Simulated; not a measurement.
# C2H5O (doublet): geometry optimisation

Aim: relax a generated start of C2H5O (doublet) and see which bonds hold.

Computed with an electronic-structure code, Gaussian basis. Level: UKS PBE0/def2-SVP.

### Step 1. The system as given

8 atoms, charge 0, spin multiplicity 2.

Atoms are counted from 1 here; the program's logs count them from 0.

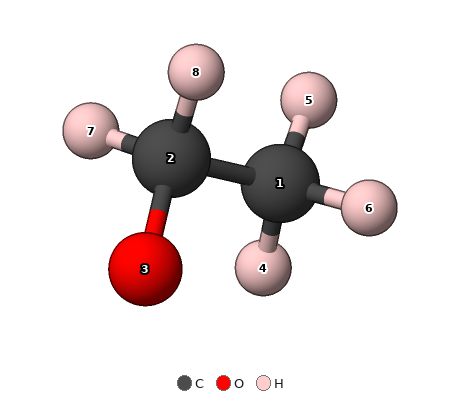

Start geometry, drawn with carbon dark grey, oxygen red, hydrogen pink; atoms are numbered from 1 in the order of the file.

The start is a generated structure. Sticks and bond lists go by distance. 

### Step 2. The run

Contents of in.yaml:

```yaml
crystal:
  periodic: [false, false, false]
  atoms:
    - {symbol: C, position_ang: [-1.077000, 1.523400, 0.289600]}
    - {symbol: C, position_ang: [-0.140300, 0.414300, 0.378900]}
    - {symbol: O, position_ang: [-0.217900, -0.337100, -0.818100]}
    - {symbol: H, position_ang: [-2.152400, 1.167400, 0.119400]}
    - {symbol: H, position_ang: [-1.095700, 2.188800, 1.207500]}
    - {symbol: H, position_ang: [-0.836600, 2.221900, -0.579100]}
    - {symbol: H, position_ang: [-0.381200, -0.189400, 1.251700]}
    - {symbol: H, position_ang: [0.884100, 0.862800, 0.575600]}
basis:
  gaussian: {orbitals: def2-SVP}
magnetization: {spin_polarized: true, initial_magnetization: 1}
hamiltonian: {xc: pbe0}
relax: {f_tol: 0.01, max_steps: 150}
```

Command:

```
$ dft run in.yaml --threads 1 --pin off --events-out ev --progress --plain --max-ram 15360MiB --backend cuda --devices 0, --max-vram 18GiB
```

Log:

```text
Functional definition: PBE0
  name "PBE0"
  cite "Adamo & Barone, J. Chem. Phys. 110, 6158 (1999) doi:10.1063/1.478522"
  cite "Perdew, Burke & Ernzerhof, Phys. Rev. Lett. 77, 3865 (1996) doi:10.1103/PhysRevLett.77.3865"
  parent pbe
  parameter a = 0.25
  parameter kappa = 0.804
  parameter beta = 0.06672455060314922
  exchange = (1 - a)*pbe_x(kappa = kappa, mu = beta*pi^2/3) + a*exact_x
  correlation = pbe_c(beta = beta)
741 factors; integrals over basis functions are off by at most 3.8e-4 eV
mean field evaluation 1: about -4188.2446 eV, gradient 2.8e1 eV
mean field evaluation 2: about -4187.8419 eV, gradient 3.0e1 eV
mean field evaluation 4: about -4192.2126 eV, gradient 5.3e-1 eV
mean field evaluation 8: about -4192.2348 eV, gradient 2.5e-2 eV
mean field evaluation 16: about -4192.2360 eV, gradient 1.5e0 eV
mean field evaluation 32: about -4192.2661 eV, gradient 8.5e-8 eV
mean field -4192.26611562 eV, -154.0629381289 hartree, gradient 4.7e-8 eV, S^2 0.752829; 2 other end points of the search recorded, 0 dependent functions left out
the calculation of the forces begins
reference -4192.26613453 eV, -154.0629388238 hartree; 13, 12 occupied and 54, 55 virtual orbitals, 741 factors
relax step   1: F+E_penalty+E_count = -4192.26611562 eV  Δ(F+E_penalty+E_count) = +0.000e0 eV  max|allowed force component| = 2.854e0 eV/Å  Δτ_max = 0.0000 Å  (184 SCF iters, accepted)
these checks for a lower state are left out or cut short: starts, cluster_reference, orbital_swaps, neighbouring_geometries, increment
741 factors; integrals over basis functions are off by at most 3.4e-4 eV
mean field evaluation 64: about -4192.4773 eV, gradient 5.8e-8 eV
mean field -4192.47732693 eV, -154.0707000015 hartree, gradient 5.8e-8 eV, S^2 0.752926; 0 other end points of the search recorded, 0 dependent functions left out
the calculation of the forces begins
reference -4192.47734617 eV, -154.0707007085 hartree; 13, 12 occupied and 54, 55 virtual orbitals, 741 factors
relax step   2: F+E_penalty+E_count = -4192.47732693 eV  Δ(F+E_penalty+E_count) = -2.112e-1 eV  max|allowed force component| = 1.124e0 eV/Å  Δτ_max = 0.0456 Å  (104 SCF iters, accepted)
these checks for a lower state are left out or cut short: starts, cluster_reference, orbital_swaps, neighbouring_geometries, increment
741 factors; integrals over basis functions are off by at most 3.4e-4 eV
mean field -4192.52322246 eV, -154.0723866312 hartree, gradient 6.4e-6 eV, S^2 0.753175; 0 other end points of the search recorded, 0 dependent functions left out
the calculation of the forces begins
reference -4192.52324176 eV, -154.0723873403 hartree; 13, 12 occupied and 54, 55 virtual orbitals, 741 factors
relax step   3: F+E_penalty+E_count = -4192.52322246 eV  Δ(F+E_penalty+E_count) = -4.590e-2 eV  max|allowed force component| = 5.128e-1 eV/Å  Δτ_max = 0.0236 Å  (67 SCF iters, accepted)
these checks for a lower state are left out or cut short: starts, cluster_reference, orbital_swaps, neighbouring_geometries, increment
741 factors; integrals over basis functions are off by at most 3.5e-4 eV
mean field -4192.55853538 eV, -154.0736843569 hartree, gradient 4.7e-6 eV, S^2 0.753566; 0 other end points of the search recorded, 0 dependent functions left out
the calculation of the forces begins
reference -4192.55855469 eV, -154.0736850665 hartree; 13, 12 occupied and 54, 55 virtual orbitals, 741 factors
relax step   4: F+E_penalty+E_count = -4192.55853538 eV  Δ(F+E_penalty+E_count) = -3.531e-2 eV  max|allowed force component| = 7.404e-1 eV/Å  Δτ_max = 0.0618 Å  (62 SCF iters, accepted)
these checks for a lower state are left out or cut short: starts, cluster_reference, orbital_swaps, neighbouring_geometries, increment
741 factors; integrals over basis functions are off by at most 3.7e-4 eV
mean field evaluation 96: about -4192.5176 eV, gradient 9.6e-2 eV
mean field -4192.51764810 eV, -154.0721817770 hartree, gradient 2.5e-5 eV, S^2 0.753848; 0 other end points of the search recorded, 0 dependent functions left out
the calculation of the forces begins
reference -4192.51766743 eV, -154.0721824874 hartree; 13, 12 occupied and 54, 55 virtual orbitals, 741 factors
relax step   5: F+E_penalty+E_count = -4192.51764810 eV  Δ(F+E_penalty+E_count) = +4.089e-2 eV  max|allowed force component| = 9.485e-1 eV/Å  Δτ_max = 0.1073 Å  (42 SCF iters, rejected (line search))
these checks for a lower state are left out or cut short: starts, cluster_reference, orbital_swaps, neighbouring_geometries, increment
741 factors; integrals over basis functions are off by at most 3.5e-4 eV
mean field -4192.58221565 eV, -154.0745545908 hartree, gradient 1.1e-5 eV, S^2 0.753622; 0 other end points of the search recorded, 0 dependent functions left out
the calculation of the forces begins
reference -4192.58223504 eV, -154.0745553034 hartree; 13, 12 occupied and 54, 55 virtual orbitals, 741 factors
relax step   6: F+E_penalty+E_count = -4192.58221565 eV  Δ(F+E_penalty+E_count) = -2.368e-2 eV  max|allowed force component| = 4.269e-1 eV/Å  Δτ_max = 0.0339 Å  (57 SCF iters, accepted)
these checks for a lower state are left out or cut short: starts, cluster_reference, orbital_swaps, neighbouring_geometries, increment
741 factors; integrals over basis functions are off by at most 3.5e-4 eV
mean field -4192.58481340 eV, -154.0746500564 hartree, gradient 7.2e-6 eV, S^2 0.753476; 0 other end points of the search recorded, 0 dependent functions left out
the calculation of the forces begins
reference -4192.58483311 eV, -154.0746507808 hartree; 13, 12 occupied and 54, 55 virtual orbitals, 741 factors
relax step   7: F+E_penalty+E_count = -4192.58481340 eV  Δ(F+E_penalty+E_count) = -2.598e-3 eV  max|allowed force component| = 3.151e-1 eV/Å  Δτ_max = 0.0748 Å  (61 SCF iters, accepted)
these checks for a lower state are left out or cut short: starts, cluster_reference, orbital_swaps, neighbouring_geometries, increment
741 factors; integrals over basis functions are off by at most 3.4e-4 eV
mean field evaluation 128: about -4192.5931 eV, gradient 6.8e-2 eV
mean field -4192.59313495 eV, -154.0749558676 hartree, gradient 1.3e-5 eV, S^2 0.753613; 0 other end points of the search recorded, 0 dependent functions left out
the calculation of the forces begins
reference -4192.59315445 eV, -154.0749565845 hartree; 13, 12 occupied and 54, 55 virtual orbitals, 741 factors
relax step   8: F+E_penalty+E_count = -4192.59313495 eV  Δ(F+E_penalty+E_count) = -8.322e-3 eV  max|allowed force component| = 1.488e-1 eV/Å  Δτ_max = 0.0368 Å  (52 SCF iters, accepted)
these checks for a lower state are left out or cut short: starts, cluster_reference, orbital_swaps, neighbouring_geometries, increment
741 factors; integrals over basis functions are off by at most 3.5e-4 eV
mean field -4192.59399477 eV, -154.0749874655 hartree, gradient 7.7e-6 eV, S^2 0.753593; 0 other end points of the search recorded, 0 dependent functions left out
the calculation of the forces begins
reference -4192.59401436 eV, -154.0749881854 hartree; 13, 12 occupied and 54, 55 virtual orbitals, 741 factors
relax step   9: F+E_penalty+E_count = -4192.59399477 eV  Δ(F+E_penalty+E_count) = -8.598e-4 eV  max|allowed force component| = 1.640e-1 eV/Å  Δτ_max = 0.0254 Å  (57 SCF iters, accepted)
these checks for a lower state are left out or cut short: starts, cluster_reference, orbital_swaps, neighbouring_geometries, increment
741 factors; integrals over basis functions are off by at most 3.4e-4 eV
mean field -4192.59544318 eV, -154.0750406935 hartree, gradient 7.0e-6 eV, S^2 0.753611; 0 other end points of the search recorded, 0 dependent functions left out
the calculation of the forces begins
reference -4192.59546274 eV, -154.0750414125 hartree; 13, 12 occupied and 54, 55 virtual orbitals, 741 factors
relax step  10: F+E_penalty+E_count = -4192.59544318 eV  Δ(F+E_penalty+E_count) = -1.448e-3 eV  max|allowed force component| = 7.426e-3 eV/Å  Δτ_max = 0.0102 Å  (47 SCF iters, accepted)
741 factors; integrals over basis functions are off by at most 3.4e-4 eV
mean field evaluation 160: about -4192.5727 eV, gradient 3.2e-1 eV
mean field -4192.59544318 eV, -154.0750406935 hartree, gradient 7.0e-6 eV, S^2 0.753611; 3 other end points of the search recorded, 0 dependent functions left out
the calculation of the forces begins
reference -4192.59546274 eV, -154.0750414125 hartree; 13, 12 occupied and 54, 55 virtual orbitals, 741 factors
Total energy: -4192.59546274 eV, -154.0750414125 hartree
Atom 0 at    -1.130984     1.589688     0.277063 Å, force     0.007426    -0.001064     0.002607 eV/Å
Atom 1 at    -0.152133     0.429852     0.341283 Å, force    -0.006472     0.003976    -0.004470 eV/Å
Atom 2 at    -0.123753    -0.387829    -0.733841 Å, force    -0.000016     0.001672    -0.006126 eV/Å
Atom 3 at    -2.155661     1.219668     0.122926 Å, force     0.001513    -0.001420     0.003305 eV/Å
Atom 4 at    -1.110629     2.179591     1.206556 Å, force     0.001093     0.001298    -0.004675 eV/Å
Atom 5 at    -0.883076     2.258592    -0.560876 Å, force    -0.000496    -0.004998     0.000318 eV/Å
Atom 6 at    -0.349935    -0.217056     1.230812 Å, force    -0.000830    -0.002976     0.003951 eV/Å
Atom 7 at     0.889171     0.779594     0.541578 Å, force    -0.002218     0.003511     0.005091 eV/Å
Dipole moment:    -0.002764     0.238461     0.338489 e Å
```

Run time: 30 s. Hardware: 1 × NVIDIA H100 80GB HBM3 with 1 thread of AMD EPYC 7R13 (Zen 3), shared host; peak host memory 0.82 GiB.

Relaxation path: (the energy doesn't fall at every step)

```
step  energy from step 1 (eV)  largest force component (eV/Å)
   1                   0.0000                          2.8540
   2                  -0.2112                          1.1237
   3                  -0.2571                          0.5128
   4                  -0.2924                          0.7404
   5                  -0.2515                          0.9485
   6                  -0.3161                          0.4269
   7                  -0.3187                          0.3151
   8                  -0.3270                          0.1488
   9                  -0.3279                          0.1640
  10                  -0.3293                          0.0074
```

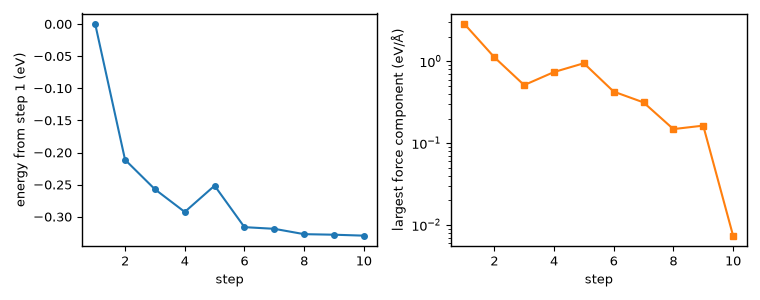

Energy and largest force along the relaxation.

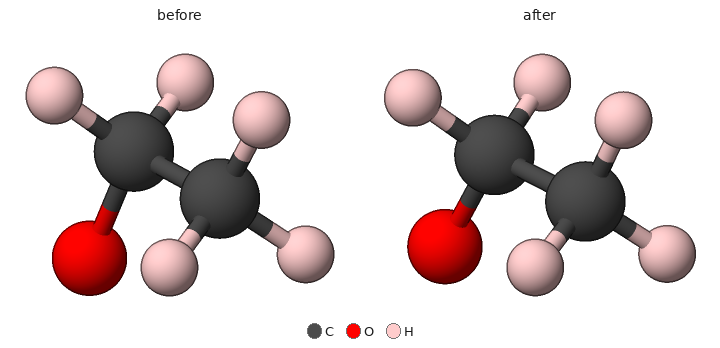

The geometry before (left) and after (right).

Bonds that changed most:

```
 bond  before (Å)  after (Å)  change (Å)
C1–C2       1.454      1.519      +0.065
C2–O3       1.415      1.351      -0.064
C1–H4       1.146      1.100      -0.045
C1–H6       1.140      1.100      -0.040
C1–H5       1.134      1.101      -0.033
C2–H7       1.088      1.118      +0.029
C2–H8       1.135      1.117      -0.019
```

Mulliken charges at the end point, from the report:

```
atom  value (e)
  C1      -0.11
  C2       0.06
  O3      -0.24
  H4       0.06
  H5       0.04
  H6       0.06
  H7       0.07
  H8       0.06
```

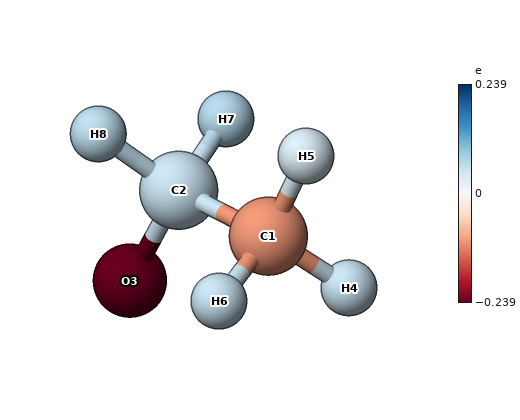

Mulliken charges at the end point, from the report, as colours on the atoms.

At the end: Bond lengths: C1–C2 1.519 Å, C1–H4 1.100 Å, C1–H5 1.101 Å, C1–H6 1.100 Å, C2–O3 1.351 Å, C2–H7 1.118 Å, C2–H8 1.117 Å. Angles: C2–C1–H4 110.4°, C2–C1–H5 111.2°, C2–C1–H6 110.6°, H4–C1–H5 108.4°, H4–C1–H6 107.9°, H5–C1–H6 108.2°, C1–C2–O3 116.2°, C1–C2–H7 111.2°, C1–C2–H8 111.7°, O3–C2–H7 106.7°, O3–C2–H8 108.2°, H7–C2–H8 101.7°.

### Step 3. Summary of results

| quantity | value |
| --- | --- |
| steps | 10 |
| energy gained | 0.329 eV |
| shift from the start (rms) | 0.075 Å |
| total energy | -4192.5955 eV |
| dipole moment | 1.99 D |
| ⟨S²⟩ | 0.754 |

The bonds of the start are those of the end. C1–C2 went from 1.454 to 1.519 Å. No vibrations were run, so this is a stationary point, not a proven minimum, and this spin need not be the ground state's.
